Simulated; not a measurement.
GaP: single-point calculation

System: GaP (P1, 4 atoms in the cell).
Method: DFT PBE, scalar-relativistic, plane waves, PAW, no spin polarisation.

The structure derives from an entry of the Crystallography Open Database. It belongs to a series of runs on one base structure; here: all atoms moved at random, sigma 0.1 A a component. Figures and captions count atoms from 1; the log counts them from 0 in places.

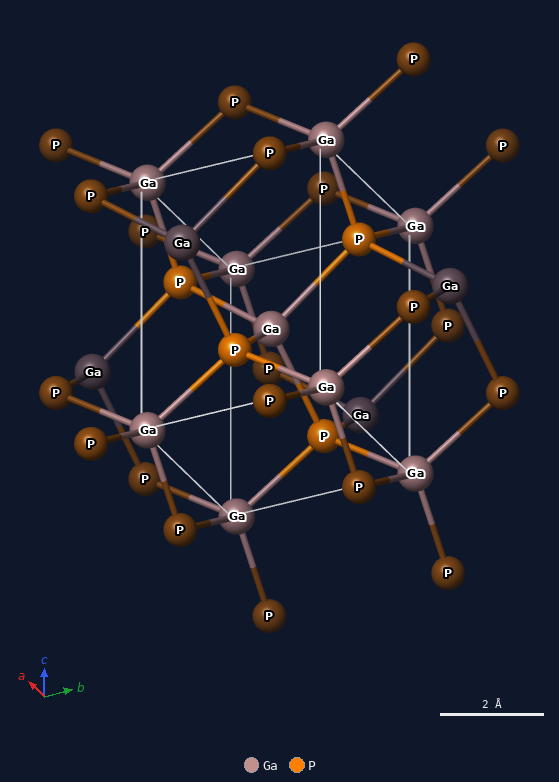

*The input geometry (ball-and-stick view of the cell of the calculation, seen at an oblique angle; neighbours outside the cell are drawn fainter). An atom can appear more than once, as a periodic image.*

Near neighbours in the periodic cell (some may lie outside the picture): Ga has 4 P at 2.12 to 2.74 Å; P has 4 Ga at 2.12 to 2.74 Å.

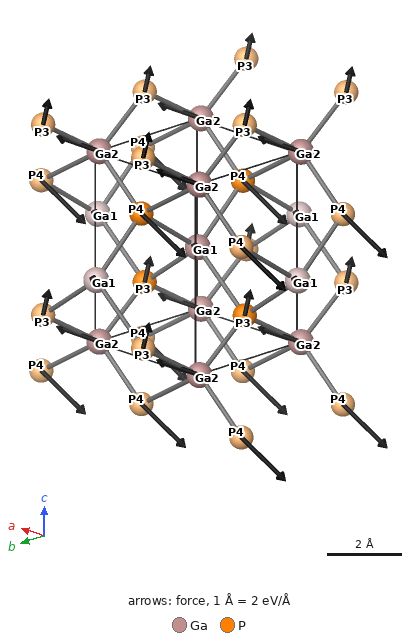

*Forces on the atoms as black arrows (ball-and-stick view of the cell of the calculation, seen at an oblique angle; neighbours outside the cell are drawn fainter; atoms are numbered from 1 in the order of the input).*

The largest act on P4 (3.72 eV/Å); Ga2 (2.88 eV/Å); P3 (1.53 eV/Å). The geometry is not a stationary point of this energy.

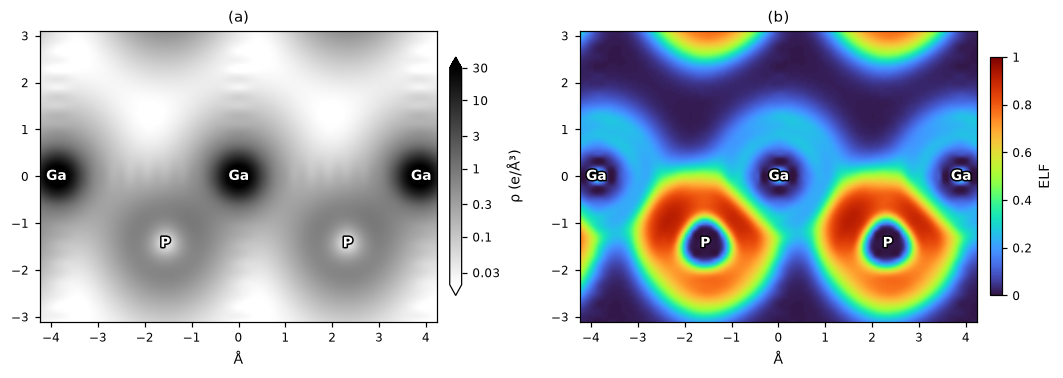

*(a) valence electron density; (b) ELF on the (010) plane of the conventional cell.*

Ga–P (2.12 Å): ρ at the midpoint is about 0.78 e/Å³; the ELF is about 0.75 at the midpoint. Away from the nuclei the density in this plane falls to 0.01 e/Å³ at its lowest. Core electrons are frozen (PAW), so the fields are smoothed inside the atomic spheres.

The input that produced these results follows, with the program's output.

The input:
```yaml
crystal:
  lattice:
    - [0.0, -2.7525368146, -2.7525368146]
    - [0.0, 2.7525368146, -2.7525368146]
    - [5.5050736293, 0.0, 0.0]
  atoms:
    - { symbol: Ga, position: [0.5048416152, 0.4795893322, 0.496995392] }
    - { symbol: Ga, position: [-0.0492324196, 0.0088489034, 0.0141036659] }
    - { symbol: P, position: [-0.0050899811, 0.5197351258, 0.2347854001] }
    - { symbol: P, position: [0.5494807855, -0.0081733615, 0.754115542] }
basis:
  ecutwfc: 420
kpoints:
  mp_grid: { grid: [6, 6, 4] }
hamiltonian:
  xc: pbe
scf:
  occupations: { method: gaussian, width: 0.05 }
output:
  forces: true
  stress: true
  eigenvalues: true
  write_density: true
  write_potential: true
  elf: true
  volumetric_format: npy
```

Launched with:
```bash
dft run input.yaml --threads 2 --pin off --max-ram 5120MiB --backend cpu --events-out ev --progress --plain --runs-dir out
```

Log:
```
Engine: dft, aarch64-unknown-linux-gnu
Pseudopotentials: kind: paw
Pseudopotential: Ga, paw, valence charge 13, recommended cutoff 420 eV (normal), Ga.paw
Pseudopotential: P, paw, valence charge 5, recommended cutoff 420 eV (normal), P.paw
Functional definition: PBE
  parameter kappa = 0.804
  parameter beta = 0.06672455060314922
  exchange = pbe_x(kappa = kappa, mu = beta*pi^2/3)
  correlation = pbe_c(beta = beta)
Crystal: 4 atoms, lattice volume = 83.418 Å³
Basis set: ecut = 420 eV, 1659 PW (Γ), exchange–correlation on 54×54×80 points (8 copies of the dense FFT grid, shifted against one another)
Bands: 22, of which v1, the nominal top of the filled ones, is band 18 counted from 1 (17 counted from 0)
Symmetry: 1 space group operations
Space group: P1 (ITA 1), of the structure as read, at distance tolerance 4.4e-5 Å
k-points: 76 of 144 (time reversal used)
Non-local potential: Ga, projectors of the file, l = 0: 2, l = 1: 2, l = 2: 3, l = 3: 1
Non-local potential: P, projectors of the file, l = 0: 2, l = 1: 2, l = 2: 2
PAW form: soft (Blöchl's): semilocal exchange-correlation on the pseudo side does not see the compensation charge
PAW one-centre angular grid: Ga, 590 points (default); XC on 64 Gauss nodes
PAW one-centre angular grid: P, 110 points (default); XC on 64 Gauss nodes
Initial density: superposition of atomic densities (neutral atoms: chi_scale 0, normalization atom), corrected by the library's trained network
Initial wavefunctions: pseudopotential atomic-orbital guess
Functional: x = pbe(κ = 0.804, μ = 0.2195149727645171), c = pbe(β = 0.06672455060314922)
SCF iter   1: F=—  HF=-9078.397508 eV  |F-HF|=—  |Δ(HF+E_count)|=         —  Δρ=1.21e-3  dr2=1.70e-3  ethr=1.77e-3  ⟨swp⟩=6.4  Hψ=8380  notcnv=0
preconditioner: auto → Resta (q_TF=auto, 2.372 Å⁻¹)  ε∞=4.1  [insulator: Δε(μ)=0.906 eV  Ē_g=13.790 eV  σ=0.050 eV  W_gap=1.00  n_scr=20 (ndim 8)  ℏωp=24.4 eV  f_vac=0.013  D(μ)=0.00/eV (n_scr^D=0)  ε∞_Penn≈4.1]
SCF iter   2: F=—  HF=-9078.397291 eV  |F-HF|=—  |Δ(HF+E_count)|=   2.17e-4  Δρ=6.26e-4  dr2=4.13e-4  ethr=4.71e-6  ⟨swp⟩=3.0  Hψ=3990  notcnv=0
SCF iter   3: F=—  HF=-9078.397382 eV  |F-HF|=—  |Δ(HF+E_count)|=   9.09e-5  Δρ=2.65e-4  dr2=5.50e-5  ethr=1.15e-6  ⟨swp⟩=2.0  Hψ=3050  notcnv=0
SCF iter   4: F=—  HF=-9078.397371 eV  |F-HF|=—  |Δ(HF+E_count)|=   1.11e-5  Δρ=9.91e-5  dr2=1.30e-5  ethr=1.53e-7  ⟨swp⟩=2.0  Hψ=3068  notcnv=0
SCF iter   5: F=—  HF=-9078.397381 eV  |F-HF|=—  |Δ(HF+E_count)|=   1.03e-5  Δρ=3.51e-5  dr2=1.10e-6  ethr=3.62e-8  ⟨swp⟩=2.1  Hψ=2369  notcnv=0
SCF iter   6: F=-9078.397383 eV  HF=-9078.397383 eV  |F-HF|=1.16e-7  |Δ(HF+E_count)|=   1.92e-6  Δρ=9.59e-6  dr2=6.32e-8  ethr=2.78e-10  ⟨swp⟩=10.0  Hψ=14163  notcnv=0
SCF 1 converged in 6 iterations: F = -9078.397383 eV  dr2 = 6.32e-8
  greatest PAW one-centre occupation: 0.994 electrons in one spin orbital (limit 2), on the Ga atom at site 0 (counted from 0), in its partial waves of l = 2
SCF converged after 6 iterations
Free energy (F): -9078.397383 eV
Harris-Foulkes:  -9078.397383 eV  (|F-HF|=1.16e-7)
Internal energy: -9078.397383 eV  (E = F + TS)
E sigma→0 (E₀):  -9078.397383 eV
Fermi energy:    7.471208 eV
--- Per-component energies (eV) ---
  E_band       = -130.599241
  E_kinetic    = 372.012797
  E_local      = -4461.698118  (includes V_loc(G=0)·N_el)
  E_nonlocal   = 917.514347
  E_hartree    = 2058.102724
  E_xc         = -261.204517
  E_vxc        = -237.517398  (∫ρ·V_xc dr)
  E_paw        = -5116.248984  (= ΣΔE_a)
  E_vpaw       = -837.116329  (= ΣTr[D̂ρ^β])
  E_aug_tail   = -0.000198  (compensation charges beyond the density's cutoff)
  E_ewald      = -2586.875433
  E_smearing   = -0.000000  (= −TS)
  E_closure    = 0.000000  (closes the sum)
  Σ components = -9078.397383   (vs F -9078.397383, Δ=0.00e0)
--- Forces (eV/Å), atoms counted from 1 ---
  atom   1  Ga     0.22747418     0.26874055    -0.38586098
  atom   2  Ga     0.34032761    -1.55627882    -2.40227641
  atom   3  P      1.24978785    -0.81718247     0.32036966
  atom   4  P     -1.81757481     2.10471518     2.46775802
  max |Σ_I F_I| component: 1.48e-5 eV/Å
--- Stress (GPa, compression-positive) ---
        4.056757      -4.112357      -2.669293
       -4.112358       2.209512       0.520121
       -2.669294       0.520121       2.619203
  P = ⅓ Tr σ = 2.9618 GPa (29.618 kbar)
--- Band table (eV; the first three rows and the last of 76) ---
  k-point 0: bands = ["-8.1398", "-8.0198", "-7.9758", "-7.9277", "-7.8921", "-7.8348", "-7.7669", "-7.7641", "-7.7268", "-7.7138", "-5.6271", "-2.7725", "-0.0192", "3.9375", "4.3069", "6.2989", "6.5948", "7.0151", "8.1344", "8.3765", "8.7065", "10.4864"]
  k-point 1: bands = ["-8.1381", "-8.0194", "-7.9741", "-7.9266", "-7.8921", "-7.8401", "-7.7692", "-7.7655", "-7.7263", "-7.7139", "-5.3838", "-3.5160", "1.0097", "4.1645", "4.4230", "5.0938", "6.0206", "6.4036", "8.3068", "8.9687", "9.5480", "10.1585"]
  k-point 2: bands = ["-8.1364", "-8.0192", "-7.9723", "-7.9255", "-7.8921", "-7.8449", "-7.7718", "-7.7669", "-7.7259", "-7.7141", "-4.8680", "-4.3723", "2.7147", "3.0433", "4.5896", "5.0854", "5.3301", "5.7132", "8.6557", "8.9570", "10.0186", "10.3541"]
  k-point 75: bands = ["-8.1329", "-8.0647", "-7.9365", "-7.9213", "-7.8973", "-7.8097", "-7.8029", "-7.7425", "-7.7399", "-7.7062", "-2.8867", "-2.7350", "0.1409", "0.4810", "2.9375", "3.2751", "3.5831", "3.7561", "10.6093", "10.8642", "11.7214", "11.9243"]
```

Summary:

```json
{"quantity": "outcome", "value": "converged"}
{"quantity": "space group (tolerance 0.01 Å)", "value": "P1 (1)"}
{"quantity": "electrons treated", "value": "36"}
{"quantity": "free energy", "value": "−9078.3974 eV"}
{"quantity": "Fermi energy", "value": "7.471 eV"}
{"quantity": "gap on the k-point mesh", "value": "0.91 eV"}
{"quantity": "pressure", "value": "2.96 GPa"}
{"quantity": "largest force (length of the vector)", "value": "3.718 eV/Å"}
{"quantity": "hardware", "value": "2 threads of Arm Neoverse V2, 24 GiB of memory available, shared host"}
{"quantity": "wall time", "value": "9.6 s (CPU time 19 s)"}
{"quantity": "peak memory", "value": "0.38 GiB"}
```
